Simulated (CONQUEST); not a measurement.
System: SrB₆, space group Pm-3m (No. 221).

Structure:
```
CELL_PARAMETERS angstrom
4.19000 0.00000 0.00000
0.00000 4.19000 0.00000
0.00000 0.00000 4.19000
ATOMIC_POSITIONS crystal
Sr 0.00000 0.00000 0.00000
B 0.50000 0.79300 0.50000
B 0.50000 0.20700 0.50000
B 0.50000 0.50000 0.20700
B 0.50000 0.50000 0.79300
B 0.79300 0.50000 0.50000
B 0.20700 0.50000 0.50000
```

Calculation (CONQUEST 1.3): DFT in numerical atomic orbitals with pseudopotentials, no spin polarisation; energies at scaled volumes of the given cell, shape and fractions fixed, counted from the fit's minimum, third-order Birch-Murnaghan fit. Level: PBE.

- k mesh: 6×6×6
- occupations: Fermi–Dirac
- smearing width: 0.05 eV
- potentials: PseudoDojo NC PBE
- program settings: basis DZP, grid points 40,40,40

Predict the energy against volume. The volume takes the values 9.88, 10.09, 10.30, 10.51, 10.72, 10.93, 11.14 Å³/atom.

A third-order Birch–Murnaghan fit gives V0 = 10.76 Å³/atom, B0 = 151 GPa and B′ = 3.0. The energy is 37.69 meV/atom at volume 9.88 Å³/atom and 6.16 meV/atom at 11.14 Å³/atom; the lowest computed point is at volume 10.72 Å³/atom (0.01 meV/atom).

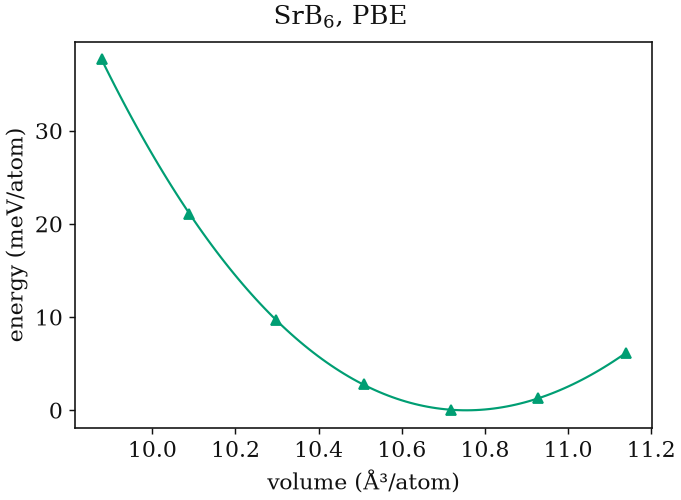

The PBE equation of state behind this took 30 min on one thread of Intel Xeon Platinum 8375C (Ice Lake). The host was shared with other jobs, which can slow a run.
